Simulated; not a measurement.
**CH₃FO₂Si: single points with varied inputs**

How do the results and run time of CH₃FO₂Si respond when the settings are drawn wide?

The runs use an electronic-structure code, Gaussian basis; the settings change from run to run.

## Step 1: The geometry

The structure was relaxed beforehand with PBE0-D4 in a triple-zeta def2 set.

SMILES `FC1O[SiH2]O1`, 8 atoms, charge 0, spin multiplicity 1.

Atoms are counted from 1 here; the program's logs count them from 0.

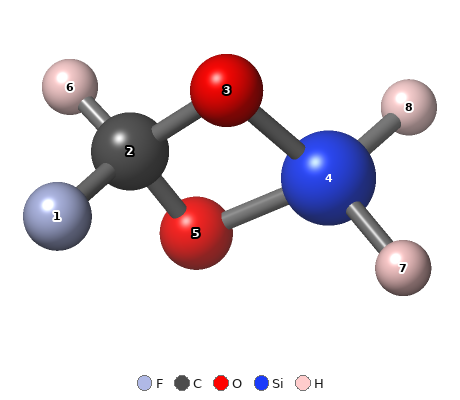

The structure; fluorine light blue, carbon dark grey, oxygen red, silicon blue, hydrogen pink; atoms are numbered from 1 in the order of the file.

As a file:

```xyz
8
CH3FO2Si
F    -0.6858    0.8517    1.7856
C     0.0210    0.8310    0.6367
O     0.8887   -0.2710    0.6149
Si    0.0391   -0.8429   -0.7081
O    -0.8226    0.5683   -0.4529
H     0.5450    1.7862    0.5478
H    -0.7038   -2.1067   -0.5110
H     0.8105   -0.8739   -1.9688
```

## Step 2: HSE06/x2c-TZVPPall

This run has atoms shaken by 0.08 Å, D3(BJ) with three-body dispersion, the search for lower states set to off.

File in.yaml:

```yaml
crystal:
  periodic: [false, false, false]
  atoms:
    - {symbol: F, position_ang: [-0.681778, 0.785305, 1.737565]}
    - {symbol: C, position_ang: [0.061102, 0.915235, 0.611044]}
    - {symbol: O, position_ang: [0.966241, -0.288480, 0.601964]}
    - {symbol: Si, position_ang: [-0.004436, -0.794709, -0.744453]}
    - {symbol: O, position_ang: [-0.842215, 0.542788, -0.601864]}
    - {symbol: H, position_ang: [0.665423, 2.003397, 0.628605]}
    - {symbol: H, position_ang: [-0.395536, -2.079288, -0.639034]}
    - {symbol: H, position_ang: [0.867236, -0.856584, -1.963210]}
basis:
  gaussian: {orbitals: x2c-TZVPPall}
hamiltonian: {xc: {name: HSE06}, dispersion: d3bjatm}
scf: {lower_state_search: off}
output: {forces: true}
```

On the command line:

```bash
$ dft run in.yaml --threads 2 --pin off --events-out ev --progress --plain --max-ram 4352MiB
```

The program printed:

```text
Functional definition: HSE06
  name "HSE06"
  cite "Heyd, Scuseria & Ernzerhof, J. Chem. Phys. 118, 8207 (2003) doi:10.1063/1.1564060"
  cite "Krukau, Vydrov, Izmaylov & Scuseria, J. Chem. Phys. 125, 224106 (2006) doi:10.1063/1.2404663"
  cite "Heyd & Scuseria, J. Chem. Phys. 120, 7274 (2004) doi:10.1063/1.1668634"
  cite "Ernzerhof & Perdew, J. Chem. Phys. 109, 3313 (1998) doi:10.1063/1.476928"
  cite "Perdew, Burke & Ernzerhof, Phys. Rev. Lett. 77, 3865 (1996) doi:10.1103/PhysRevLett.77.3865"
  parent pbe
  parameter a = 0.25
  parameter omega = 0.11/bohr
  # The whole range is PBE's own exchange, as in plane waves. The composition of these papers is wPBEh.
  exchange = pbe_x - a*pbe_x_sr(omega) + a*exact_x_sr(omega)
  correlation = pbe_c
these checks for a lower state are left out or cut short: stability, starts, cluster_reference, orbital_swaps, neighbouring_geometries, increment
1117 factors; their error is unknown
91 factors; integrals over basis functions are off by at most 3.9e-7 eV
mean field evaluation 1: about -15782.5156 eV, gradient 6.1e1 eV
mean field evaluation 2: about -15770.6354 eV, gradient 1.0e2 eV
mean field evaluation 4: about -15788.2108 eV, gradient 4.7e0 eV
mean field evaluation 8: about -15788.2430 eV, gradient 1.3e-1 eV
mean field evaluation 16: about -15788.2698 eV, gradient 6.3e-3 eV
mean field -15788.26979300 eV, -580.2082132192 hartree, gradient 3.6e-6 eV, S^2 0.000000; 0 other end points of the search recorded, 0 dependent functions left out
the calculation of the forces begins
reference -15788.26982812 eV, -580.2082145096 hartree; 24, 24 occupied and 184, 184 virtual orbitals, 1117 factors
Total energy: -15788.35965550 eV, -580.2115156049 hartree
Relativity: scalar
Atom 0 at    -0.681778     0.785305     1.737565 Å, force     0.348086     0.839473    -1.045344 eV/Å
Atom 1 at     0.061102     0.915235     0.611044 Å, force     1.240442    -1.475307     0.121584 eV/Å
Atom 2 at     0.966241    -0.288480     0.601964 Å, force    -2.565033     2.452977    -1.374079 eV/Å
Atom 3 at    -0.004436    -0.794709    -0.744453 Å, force     4.691116     0.717039    -0.423507 eV/Å
Atom 4 at    -0.842215     0.542788    -0.601864 Å, force     0.283476     3.063837     2.615344 eV/Å
Atom 5 at     0.665423     2.003397     0.628605 Å, force    -1.970572    -3.030440    -0.549087 eV/Å
Atom 6 at    -0.395536    -2.079288    -0.639034 Å, force    -1.743956    -2.862568     0.638394 eV/Å
Atom 7 at     0.867236    -0.856584    -1.963210 Å, force    -0.283559     0.294989     0.016695 eV/Å
Dipole moment:     0.000792     0.057375    -0.200808 e Å
Checks for a lower state left out: stability, starts, cluster_reference, orbital_swaps, neighbouring_geometries, increment
```

Run time: 5.5 s. Hardware: 2 threads of Intel Xeon Platinum 8375C at 2.90GHz, shared host; peak memory 0.51 GiB.

Largest force 4.764 eV/Å, dipole 1.00 D.

## Step 3: LC-wPBE/6-31++G**

Set apart from the defaults: charge +1, multiplicity 2, finite nuclei, a point charge of 1.00 e beside it.

File in.yaml:

```yaml
crystal:
  periodic: [false, false, false]
  atoms:
    - {symbol: F, position_ang: [-0.685769, 0.851683, 1.785584]}
    - {symbol: C, position_ang: [0.021014, 0.831039, 0.636698]}
    - {symbol: O, position_ang: [0.888663, -0.271045, 0.614909]}
    - {symbol: Si, position_ang: [0.039073, -0.842874, -0.708073]}
    - {symbol: O, position_ang: [-0.822597, 0.568329, -0.452887]}
    - {symbol: H, position_ang: [0.544995, 1.786229, 0.547804]}
    - {symbol: H, position_ang: [-0.703791, -2.106659, -0.510979]}
    - {symbol: H, position_ang: [0.810510, -0.873901, -1.968757]}
basis:
  gaussian: {orbitals: "6-31++G**", nuclear_model: gaussian, point_charges: [{charge: 1.00, position_ang: [3.446, 0.912, -0.741]}]}
total_charge: 1
magnetization: {spin_polarized: true, initial_magnetization: 1}
hamiltonian: {xc: {name: LC-wPBE}}
output: {forces: true}
```

Same command.

The program printed:

```text
Functional definition: LC-wPBE
  name "LC-wPBE"
  cite "Vydrov & Scuseria, J. Chem. Phys. 125, 234109 (2006) doi:10.1063/1.2409292"
  cite "Heyd & Scuseria, J. Chem. Phys. 120, 7274 (2004) doi:10.1063/1.1668634"
  cite "Ernzerhof & Perdew, J. Chem. Phys. 109, 3313 (1998) doi:10.1063/1.476928"
  cite "Perdew, Burke & Ernzerhof, Phys. Rev. Lett. 77, 3865 (1996) doi:10.1103/PhysRevLett.77.3865"
  parent pbe
  parameter omega = 0.4/bohr
  exchange = pbe_x_sr(omega) + exact_x_lr(omega)
  correlation = pbe_c
1071 factors; their error is unknown
404 factors; integrals over basis functions are off by at most 2.5e-5 eV
mean field evaluation 1: about -15738.3140 eV, gradient 6.2e1 eV
mean field evaluation 2: about -15725.8882 eV, gradient 8.4e1 eV
mean field evaluation 4: about -15752.5861 eV, gradient 6.1e0 eV
mean field evaluation 8: about -15752.9323 eV, gradient 6.1e-1 eV
mean field evaluation 16: about -15752.9266 eV, gradient 1.5e-1 eV
mean field evaluation 32: about -15752.9272 eV, gradient 1.7e-4 eV
mean field -15752.92717931 eV, -578.9093961220 hartree, gradient 4.2e-6 eV, S^2 0.762844; 4 other end points of the search recorded, 0 dependent functions left out
the calculation of the forces begins
reference -15752.92717932 eV, -578.9093961226 hartree; 24, 23 occupied and 93, 94 virtual orbitals, 1071 factors
Total energy: -15752.92717932 eV, -578.9093961226 hartree
Atom 0 at    -0.685769     0.851683     1.785584 Å, force     0.488407     0.158137    -1.157846 eV/Å
Atom 1 at     0.021014     0.831039     0.636698 Å, force    -0.657854    -0.672687     2.893708 eV/Å
Atom 2 at     0.888663    -0.271045     0.614909 Å, force     0.473450     0.513604    -0.254662 eV/Å
Atom 3 at     0.039073    -0.842874    -0.708073 Å, force     0.897850    -1.555311    -0.699162 eV/Å
Atom 4 at    -0.822597     0.568329    -0.452887 Å, force    -1.163695     1.145126    -0.359352 eV/Å
Atom 5 at     0.544995     1.786229     0.547804 Å, force     0.006656     0.526217    -0.478330 eV/Å
Atom 6 at    -0.703791    -2.106659    -0.510979 Å, force    -0.601564    -0.330270     0.215536 eV/Å
Atom 7 at     0.810510    -0.873901    -1.968757 Å, force    -0.062916     0.140293    -0.257236 eV/Å
Dipole moment:    -0.183846    -0.511064    -0.842453 e Å
```

It took 18 s on 2 threads of Intel Xeon Platinum 8375C at 2.90GHz, shared host.

Largest force 3.043 eV/Å, ⟨S²⟩ 0.763.

## Step 4: PBEsol/def2-TZVPD

Set apart from the defaults: a grid of angular degree 47, D3(BJ) dispersion, high accuracy.

in.yaml: that of step 3 with these lines changed.

```diff
@@ -12,6 +12,4 @@
 basis:
-  gaussian: {orbitals: "6-31++G**", nuclear_model: gaussian, point_charges: [{charge: 1.00, position_ang: [3.446, 0.912, -0.741]}]}
-total_charge: 1
-magnetization: {spin_polarized: true, initial_magnetization: 1}
-hamiltonian: {xc: {name: LC-wPBE}}
-output: {forces: true}
+  gaussian: {orbitals: def2-TZVPD, final_grid: {core_spheres: 20, valence_spheres: 16, degree: 47}}
+hamiltonian: {xc: {name: PBEsol}, dispersion: d3bj}
+accuracy: high
```

The command is unchanged.

The program printed:

```text
Functional definition: PBEsol
  name "PBEsol"
  cite "Perdew et al., Phys. Rev. Lett. 100, 136406 (2008) doi:10.1103/PhysRevLett.100.136406"
  cite "Perdew, Burke & Ernzerhof, Phys. Rev. Lett. 77, 3865 (1996) doi:10.1103/PhysRevLett.77.3865"
  parent pbesol
  exchange = pbesol_x
  correlation = pbesol_c
3746 factors; integrals over basis functions are off by at most 3.9e-9 eV
mean field evaluation 1: about -15719.6222 eV, gradient 6.7e1 eV
mean field evaluation 2: about -15689.1312 eV, gradient 1.4e2 eV
mean field evaluation 4: about -15726.8535 eV, gradient 1.0e1 eV
mean field evaluation 8: about -15726.9784 eV, gradient 5.4e-1 eV
mean field evaluation 16: about -15726.9790 eV, gradient 7.0e-5 eV
mean field -15726.97897865 eV, -577.9558173362 hartree, gradient 6.2e-8 eV, S^2 0.000000; 0 other end points of the search recorded, 0 dependent functions left out
reference -15726.97898353 eV, -577.9558175156 hartree; 24, 24 occupied and 203, 203 virtual orbitals, 3746 factors
Total energy: -15727.03038555 eV, -577.9577065049 hartree
```

Run time: 18 s. Hardware: 2 threads of Intel Xeon Platinum 8375C at 2.90GHz, shared host; peak memory 1.3 GiB.

## Step 5: BLYP/cc-pVDZ

Options: unrestricted orbitals, density fitting with def2-universal-jkfit, a point charge of 1.00 e beside it, D3(BJ) with three-body dispersion.

in.yaml: that of step 4 with these lines changed.

```diff
@@ -12,4 +12,4 @@
 basis:
-  gaussian: {orbitals: def2-TZVPD, final_grid: {core_spheres: 20, valence_spheres: 16, degree: 47}}
-hamiltonian: {xc: {name: PBEsol}, dispersion: d3bj}
-accuracy: high
+  gaussian: {orbitals: cc-pVDZ, fitting: {mean_field: def2-universal-jkfit}, point_charges: [{charge: 1.00, position_ang: [4.335, -0.165, -0.275]}]}
+magnetization: {spin_polarized: true, initial_magnetization: 0}
+hamiltonian: {xc: {name: BLYP}, dispersion: d3bjatm}
```

Same command.

The program printed:

```text
Functional definition: BLYP
  name "BLYP"
  cite "Becke, Phys. Rev. A 38, 3098 (1988) doi:10.1103/PhysRevA.38.3098"
  cite "Lee, Yang & Parr, Phys. Rev. B 37, 785 (1988) doi:10.1103/PhysRevB.37.785"
  parameter beta = 0.0042
  parameter a = 0.04918
  parameter b = 0.132
  parameter c = 0.2533
  parameter d = 0.349
  exchange = b88_x(beta = beta)
  correlation = lyp_c(a = a, b = b, c = c, d = d)
488 factors; integrals over basis functions are off by at most 3.3e-1 eV
mean field evaluation 1: about -15766.6194 eV, gradient 4.6e1 eV
mean field evaluation 2: about -15744.7714 eV, gradient 8.8e1 eV
mean field evaluation 4: about -15773.8146 eV, gradient 4.6e0 eV
mean field evaluation 8: about -15773.8736 eV, gradient 1.1e-1 eV
mean field -15773.87360515 eV, -579.6791630736 hartree, gradient 6.1e-5 eV, S^2 0.000000; 0 other end points of the search recorded, 0 dependent functions left out
reference -15773.87388586 eV, -579.6791733896 hartree; 24, 24 occupied and 65, 65 virtual orbitals, 488 factors
Total energy: -15774.18271579 eV, -579.6905226804 hartree
```

Wall time 1.6 s (2 threads of Intel Xeon Platinum 8375C at 2.90GHz, shared host).

⟨S²⟩ 0.000.

(Part 1 of 2 ends here.)
